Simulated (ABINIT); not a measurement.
## Dielectric calculation, with input and output: CdF2 (part 1 of 3)

- system: CdF2 (Fm-3m, 3 atoms in the cell)
- method: Kohn-Sham DFT of a periodic cell, PBE, PseudoDojo NC SR PBE v0.4.1 standard, no spin polarisation (ABINIT 10.8.3)

The structure derives from an entry of the Crystallography Open Database.

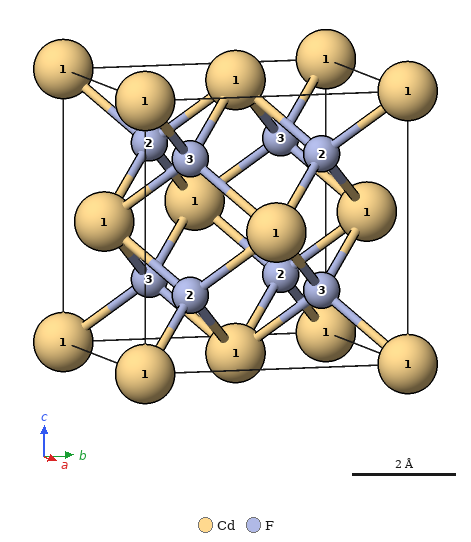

Fig. 1: The structure (ball-and-stick view of the cell 4 times as large as that of the calculation, set on its symmetry axes, seen slightly off an axis; atoms are numbered from 1 in the order of the input). An atom can appear more than once, as a periodic image. Near neighbours in the periodic cell (some may lie outside the picture): Cd has 8 F at 2.33 Å; F has 4 Cd at 2.33 Å.

### The input
```
# Datasets
ndtset 3

# Pseudopotentials
pp_dirpath "./"
pseudos "Cd.upf, F.upf"

# Structure
acell 3*1.0
rprim
     0.0000000000     5.0909221797     5.0909221797
     5.0909221797     0.0000000000     5.0909221797
     5.0909221797     5.0909221797     0.0000000000
ntypat 2
znucl 48 9
natom 3
typat 1 2 2
xred
            0.0            0.0            0.0
            3/4            3/4            3/4
            1/4            1/4            1/4

# Plane-wave basis
ecut 46.0

# k points
ngkpt 4 4 4
nshiftk 4
shiftk
     0.5000000000     0.5000000000     0.5000000000
     0.5000000000     0.0000000000     0.0000000000
     0.0000000000     0.5000000000     0.0000000000
     0.0000000000     0.0000000000     0.5000000000

# Exchange and correlation
ixc 11

# Bands and occupations
nband 17
occopt 1

# SCF cycle
nstep 80
diemac 6.0

# Output
prteig 0
prtebands 0
prtwf 0
prtden 0
prtpot 0

# Dataset 1: ground state
kptopt1 1
tolvrs1 1.0e-15
prtwf1 1

# Dataset 2: derivatives of the wave functions by k
iscf2 -3
rfelfd2 2
rfdir2 1 1 1
getwfk2 1
kptopt2 2
nqpt2 1
qpt2 0.0 0.0 0.0
tolwfr2 1.0e-18
prtwf2 1

# Dataset 3: response at q = 0 to electric field
rfelfd3 3
rfdir3 1 1 1
getwfk3 1
getddk3 2
kptopt3 2
nqpt3 1
qpt3 0.0 0.0 0.0
tolvrs3 1.0e-10
```

### File mrgddb.in
```
merged_DDB
CdF2
2
runo_DS1_DDB
runo_DS3_DDB
```

### File anaddb.abi
```
ddb_filepath "merged_DDB"
output_file "anaddb.abo"
outdata_prefix "ana"
asr 2
chneut 1
dipdip 1
dieflag 2
enunit 0
```

Launched with:
```bash
mpirun --bind-to none -np 4 abinit run.abi > log 2>&1
mrgddb < mrgddb.in > mrgddb.log 2>&1
anaddb anaddb.abi > anaddb.log 2>&1
```

### What the program printed
```
.Version 10.8.3 of ABINIT
 DATASET    1 : space group Fm -3 m (#225); Bravais cF (face-center cubic)
================================================================================
 Values of the parameters that define the memory need for DATASET  1.
     intxc =       0    ionmov =       0      iscf =       7    lmnmax =       6
     lnmax =       6     mgfft =      45  mpssoang =       3    mqgrid =    3001
     natom =       3  nloc_mem =       1    nspden =       1   nspinor =       1
    nsppol =       1      nsym =      48    n1xccc =    2501    ntypat =       2
    occopt =       1   xclevel =       2
       mpw =        3947          nfft =       91125          nkpt =          10
================================================================================
================================================================================

 DATASET    2 : space group Fm -3 m (#225); Bravais cF (face-center cubic)
================================================================================
 Values of the parameters that define the memory need for DATASET  2 (RF).
     intxc =       0      iscf =      -3    lmnmax =       6     lnmax =       6
     mgfft =      45  mpssoang =       3    mqgrid =    3001     natom =       3
  nloc_mem =       1    nspden =       1   nspinor =       1    nsppol =       1
      nsym =      48    n1xccc =    2501    ntypat =       2    occopt =       1
   xclevel =       2
      nfft =       91125          nkpt =         128
================================================================================
================================================================================

 DATASET    3 : space group Fm -3 m (#225); Bravais cF (face-center cubic)
================================================================================
 Values of the parameters that define the memory need for DATASET  3 (RF).
     intxc =       0      iscf =       7    lmnmax =       6     lnmax =       6
     mgfft =      45  mpssoang =       3    mqgrid =    3001     natom =       3
  nloc_mem =       1    nspden =       1   nspinor =       1    nsppol =       1
      nsym =      48    n1xccc =    2501    ntypat =       2    occopt =       1
   xclevel =       2
      nfft =       91125          nkpt =         128
================================================================================
================================================================================

--------------------------------------------------------------------------------
------------- Echo of variables that govern the present computation ------------
--------------------------------------------------------------------------------
 -outvars: echo values of preprocessed input variables --------
            acell      1.0000000000E+00  1.0000000000E+00  1.0000000000E+00 Bohr
              amu      1.12411000E+02  1.89984032E+01
           diemac      6.00000000E+00
             ecut      4.60000000E+01 Hartree
           getddk1          0
           getddk2          0
           getddk3          2
           getwfk1          0
           getwfk2          1
           getwfk3          1
             iscf1          7
             iscf2         -3
             iscf3          7
              ixc          11
           jdtset        1    2    3
                       outvar_i_n : Printing only first  50 k-points.
           kptopt1          1
           kptopt2          2
           kptopt3          2
         kptrlatt        4   -4    4     -4    4    4     -4   -4    4
          kptrlen      4.07273774E+01
            natom           3
            nband1         17
            nband2         17
            nband3         17
           ndtset           3
            ngfft          45      45      45
             nkpt1         10
             nkpt2        128
             nkpt3        128
             nqpt1          0
             nqpt2          1
             nqpt3          1
            nstep          80
             nsym          48
           ntypat           2
        optdriver1          0
        optdriver2          1
        optdriver3          1
           prtden           0
        prtebands           0
           prteig           0
            prtwf1          1
            prtwf2          1
            prtwf3          0
           rfelfd1          0
           rfelfd2          2
           rfelfd3          3
            rprim      0.0000000000E+00  5.0909221797E+00  5.0909221797E+00
                       5.0909221797E+00  0.0000000000E+00  5.0909221797E+00
                       5.0909221797E+00  5.0909221797E+00  0.0000000000E+00
           shiftk      5.00000000E-01  5.00000000E-01  5.00000000E-01
          spgroup         225
           tolvrs1     1.00000000E-15
           tolvrs2     0.00000000E+00
           tolvrs3     1.00000000E-10
           tolwfr1     0.00000000E+00
           tolwfr2     1.00000000E-18
           tolwfr3     0.00000000E+00
            typat      1  2  2
                       outvars : Printing only first  50 k-points.
           xangst      0.0000000000E+00  0.0000000000E+00  0.0000000000E+00
                       4.0409999972E+00  4.0409999972E+00  4.0409999972E+00
                       1.3469999991E+00  1.3469999991E+00  1.3469999991E+00
            xcart      0.0000000000E+00  0.0000000000E+00  0.0000000000E+00
                       7.6363832695E+00  7.6363832695E+00  7.6363832695E+00
                       2.5454610898E+00  2.5454610898E+00  2.5454610898E+00
             xred      0.0000000000E+00  0.0000000000E+00  0.0000000000E+00
                       7.5000000000E-01  7.5000000000E-01  7.5000000000E-01
                       2.5000000000E-01  2.5000000000E-01  2.5000000000E-01
            znucl       48.00000    9.00000

================================================================================

 chkinp: Checking input parameters for consistency, jdtset=   1.

 chkinp: Checking input parameters for consistency, jdtset=   2.

 chkinp: Checking input parameters for consistency, jdtset=   3.

================================================================================
== DATASET  1 ==================================================================

--- !DatasetInfo
iteration_state: {dtset: 1, }
dimensions: {natom: 3, nkpt: 10, mband: 17, nsppol: 1, nspinor: 1, nspden: 1, mpw: 3947, }
cutoff_energies: {ecut:  46.0, pawecutdg:  -1.0, }
electrons: {nelect:   3.40000000E+01, charge:   0.00000000E+00, occopt:   1.00000000E+00, tsmear:   1.00000000E-02, }
meta: {optdriver: 0, ionmov: 0, optcell: 0, iscf: 7, paral_kgb: 0, }
...

 Exchange-correlation functional for the present dataset will be:
  GGA: Perdew-Burke-Ernzerhof functional - ixc=11
  J.P.Perdew, K.Burke, M.Ernzerhof, PRL 77, 3865 (1996)

 Real(R)+Recip(G) space primitive vectors, cartesian coordinates (Bohr,Bohr^-1):
 R(1)=  0.0000000  5.0909222  5.0909222  G(1)= -0.0982140  0.0982140  0.0982140
 R(2)=  5.0909222  0.0000000  5.0909222  G(2)=  0.0982140 -0.0982140  0.0982140
 R(3)=  5.0909222  5.0909222  0.0000000  G(3)=  0.0982140  0.0982140 -0.0982140
 Unit cell volume ucvol=  2.6388784E+02 bohr^3
 Angles (23,13,12)=  6.00000000E+01  6.00000000E+01  6.00000000E+01 degrees

 getcut: wavevector=  0.0000  0.0000  0.0000  ngfft=  45  45  45
         ecut(hartree)=     46.000   => boxcut(ratio)=   2.00169

--- Pseudopotential description ------------------------------------------------
- pspini: atom type   1  psp file is ./Cd.upf
  48.00000  20.00000  171031                  znucl, zion, pspdat
12 -101130 2 -1 1368                          pspcod,pspxc,lmax,lloc,mmax
     nproj     2     2     2

- pspini: atom type   2  psp file is ./F.upf
   9.00000   7.00000  171031                  znucl, zion, pspdat
12 -101130 2 -1 832                           pspcod,pspxc,lmax,lloc,mmax
     nproj     2     2     1

   1.11917965E+03                                ecore*ucvol(ha*bohr**3)
--------------------------------------------------------------------------------

================================================================================

--- !BeginCycle
iteration_state: {dtset: 1, }
solver: {iscf: 7, nstep: 80, nline: 4, wfoptalg: 0, }
tolerances: {tolvrs: 1.00E-15, }
...

     iter   Etot(hartree)      deltaE(h)  residm     vres2
 ETOT  1  -220.42943814915    -2.204E+02 3.270E+00 9.298E+03
 ETOT  2  -221.83881160858    -1.409E+00 7.557E-01 2.014E+04
 ETOT  3  -224.22767541808    -2.389E+00 3.077E-01 2.205E+03
 ETOT  4  -224.54861343867    -3.209E-01 3.890E-01 1.145E+03
 ETOT  5  -224.62782455725    -7.921E-02 1.718E-02 7.418E+02
 ETOT  6  -224.68663422642    -5.881E-02 1.578E-03 2.582E+02
 ETOT  7  -224.69324358468    -6.609E-03 1.443E-04 1.943E+02
 ETOT  8  -224.70605284761    -1.281E-02 2.723E-04 6.825E+01
 ETOT  9  -224.71224408673    -6.191E-03 2.017E-04 6.104E+00
 ETOT 10  -224.71285916052    -6.151E-04 2.633E-05 5.077E-01
 ETOT 11  -224.71293513690    -7.598E-05 3.582E-06 3.770E-03
 ETOT 12  -224.71293625578    -1.119E-06 7.740E-07 3.238E-04
 ETOT 13  -224.71293634476    -8.898E-08 4.416E-08 1.178E-05
 ETOT 14  -224.71293635010    -5.343E-09 1.665E-08 2.316E-07
 ETOT 15  -224.71293635058    -4.826E-10 1.294E-09 1.343E-07
 ETOT 16  -224.71293635066    -7.870E-11 5.815E-10 1.454E-08
 ETOT 17  -224.71293635067    -5.087E-12 4.344E-11 7.190E-10
 ETOT 18  -224.71293635067    -1.080E-12 2.168E-11 9.255E-11
 ETOT 19  -224.71293635069    -2.035E-11 1.441E-12 6.585E-11
 ETOT 20  -224.71293635070    -9.862E-12 7.351E-13 5.085E-14
 ETOT 21  -224.71293635071    -9.805E-12 4.887E-14 1.162E-12
 ETOT 22  -224.71293635068     2.973E-11 2.907E-14 3.988E-14
 ETOT 23  -224.71293635068    -1.819E-12 1.635E-15 3.120E-14
 ETOT 24  -224.71293635068     5.969E-13 1.175E-15 2.049E-15
 ETOT 25  -224.71293635069    -1.097E-11 6.546E-17 1.203E-15
 ETOT 26  -224.71293635068     8.527E-12 4.783E-17 1.647E-17

 At SCF step   26       vres2   =  1.65E-17 < tolvrs=  1.00E-15 =>converged.

 Cartesian components of stress tensor (hartree/bohr^3)
  sigma(1 1)= -1.55969932E-04  sigma(3 2)=  0.00000000E+00
  sigma(2 2)= -1.55969932E-04  sigma(3 1)=  0.00000000E+00
  sigma(3 3)= -1.55969932E-04  sigma(2 1)=  0.00000000E+00

--- !ResultsGS
iteration_state: {dtset: 1, }
comment   : Summary of ground state results
lattice_vectors:
- [  0.0000000,   5.0909222,   5.0909222, ]
- [  5.0909222,   0.0000000,   5.0909222, ]
- [  5.0909222,   5.0909222,   0.0000000, ]
lattice_lengths: [   7.19965,    7.19965,    7.19965, ]
lattice_angles: [ 60.000,  60.000,  60.000, ] # degrees, (23, 13, 12)
lattice_volume:   2.6388784E+02
convergence: {deltae:  8.527E-12, res2:  1.647E-17, residm:  4.783E-17, diffor: null, }
etotal    :  -2.24712936E+02
entropy   :   0.00000000E+00
fermie    :   1.12072945E-01
cartesian_stress_tensor: # hartree/bohr^3
- [ -1.55969932E-04,   0.00000000E+00,   0.00000000E+00, ]
- [  0.00000000E+00,  -1.55969932E-04,   0.00000000E+00, ]
- [  0.00000000E+00,   0.00000000E+00,  -1.55969932E-04, ]
pressure_GPa:   4.5888E+00
xred      :
- [  0.0000E+00,   0.0000E+00,   0.0000E+00, Cd]
- [  7.5000E-01,   7.5000E-01,   7.5000E-01,  F]
- [  2.5000E-01,   2.5000E-01,   2.5000E-01,  F]
cartesian_forces: # hartree/bohr
- [  1.78369757E-29,   1.75615012E-29,  -1.76992385E-29, ]
- [  2.55537059E-28,  -2.20345188E-28,   1.14631838E-28, ]
- [ -2.73374035E-28,   2.02783687E-28,  -9.69325997E-29, ]
force_length_stats: {min:   3.06565991E-29, max:   3.56358877E-28, mean:   2.46974324E-28, }
...

 Integrated electronic density in atomic spheres:
 ------------------------------------------------
 Atom  Sphere_radius  Integrated_density
    1        2.00000         17.13881883
    2        2.00000          7.03073269
    3        2.00000          7.03073269
================================================================================

 ----iterations are completed or convergence reached----

 Mean square residual over all n,k,spin=   43.129E-20; max=  47.829E-18
 reduced coordinates (array xred) for    3 atoms
       0.000000000000      0.000000000000      0.000000000000
       0.750000000000      0.750000000000      0.750000000000
       0.250000000000      0.250000000000      0.250000000000
 rms dE/dt=  9.4136E-28; max dE/dt=  1.8849E-27; dE/dt below (all hartree)
    1       0.000000000000     -0.000000000000     -0.000000000000
    2       0.000000000000     -0.000000000000      0.000000000000
    3      -0.000000000000      0.000000000000      0.000000000000

 cartesian coordinates (angstrom) at end:
    1      0.00000000000000     0.00000000000000     0.00000000000000
    2      4.04099999722534     4.04099999722534     4.04099999722534
    3      1.34699999907511     1.34699999907511     1.34699999907511

 cartesian forces (hartree/bohr) at end:
    1      0.00000000000000     0.00000000000000    -0.00000000000000
    2      0.00000000000000    -0.00000000000000     0.00000000000000
    3     -0.00000000000000     0.00000000000000    -0.00000000000000
 frms,max,avg= 1.6772398E-28 2.7337404E-28   0.000E+00  0.000E+00  0.000E+00 h/b

 cartesian forces (eV/Angstrom) at end:
    1      0.00000000000000     0.00000000000000    -0.00000000000000
    2      0.00000000000000    -0.00000000000000     0.00000000000000
    3     -0.00000000000000     0.00000000000000    -0.00000000000000
 frms,max,avg= 8.6247137E-27 1.4057458E-26   0.000E+00  0.000E+00  0.000E+00 e/A
 length scales=  1.000000000000  1.000000000000  1.000000000000 bohr
              =  0.529177210544  0.529177210544  0.529177210544 angstroms
 Fermi (or HOMO) energy (hartree) =   0.11207   Average Vxc (hartree)=  -0.39118
 Eigenvalues (hartree) for nkpt=  10  k points:
 kpt#   1, nband= 17, wtk=  0.09375, kpt= -0.1250 -0.2500  0.0000 (reduced coord)
  -3.50243   -2.07278   -2.07275   -2.07275   -0.64049   -0.61153   -0.08258   -0.08254
  -0.07041   -0.05218   -0.04517    0.03606    0.05993    0.06131    0.09211    0.09728
   0.10052
 prteigrs : prtvol=0 or 1, do not print more k-points.

--- !EnergyTerms
iteration_state     : {dtset: 1, }
comment             : Components of total free energy in Hartree
kinetic             :  9.42031177140335E+01
hartree             :  6.59539439824699E+01
xc                  : -3.53694501717814E+01
Ewald energy        : -1.39421659702463E+02
psp_core            :  4.24111875226906E+00
local_psp           : -2.13303502995257E+02
non_local_psp       : -1.01650392995396E+00
total_energy        : -2.24712936350683E+02
total_energy_eV     : -6.11475050550697E+03
band_energy         : -2.17915858395517E+01
...

 Cartesian components of stress tensor (hartree/bohr^3)
  sigma(1 1)= -1.55969932E-04  sigma(3 2)=  0.00000000E+00
  sigma(2 2)= -1.55969932E-04  sigma(3 1)=  0.00000000E+00
  sigma(3 3)= -1.55969932E-04  sigma(2 1)=  0.00000000E+00

-Cartesian components of stress tensor (GPa)         [Pressure=  4.5888E+00 GPa]
- sigma(1 1)= -4.58879383E+00  sigma(3 2)=  0.00000000E+00
- sigma(2 2)= -4.58879383E+00  sigma(3 1)=  0.00000000E+00
- sigma(3 3)= -4.58879383E+00  sigma(2 1)=  0.00000000E+00

================================================================================
== DATASET  2 ==================================================================

--- !DatasetInfo
iteration_state: {dtset: 2, }
dimensions: {natom: 3, nkpt: 128, mband: 17, nsppol: 1, nspinor: 1, nspden: 1, mpw: 3947, }
cutoff_energies: {ecut:  46.0, pawecutdg:  -1.0, }
electrons: {nelect:   3.40000000E+01, charge:   0.00000000E+00, occopt:   1.00000000E+00, tsmear:   1.00000000E-02, }
meta: {optdriver: 1, rfelfd: 2, }
...

 mkfilename : getwfk/=0, take file _WFK from output of DATASET   1.

 Exchange-correlation functional for the present dataset will be:
  GGA: Perdew-Burke-Ernzerhof functional - ixc=11
  J.P.Perdew, K.Burke, M.Ernzerhof, PRL 77, 3865 (1996)

 Real(R)+Recip(G) space primitive vectors, cartesian coordinates (Bohr,Bohr^-1):
 R(1)=  0.0000000  5.0909222  5.0909222  G(1)= -0.0982140  0.0982140  0.0982140
 R(2)=  5.0909222  0.0000000  5.0909222  G(2)=  0.0982140 -0.0982140  0.0982140
 R(3)=  5.0909222  5.0909222  0.0000000  G(3)=  0.0982140  0.0982140 -0.0982140
 Unit cell volume ucvol=  2.6388784E+02 bohr^3
 Angles (23,13,12)=  6.00000000E+01  6.00000000E+01  6.00000000E+01 degrees
 setup1 : take into account q-point for computing boxcut.
```

The ABINIT run behind this (3 atoms in its input) took 8.3 min (wall time) on 4 MPI ranks of Arm Neoverse V2. The host was shared with other jobs, which can slow a run.
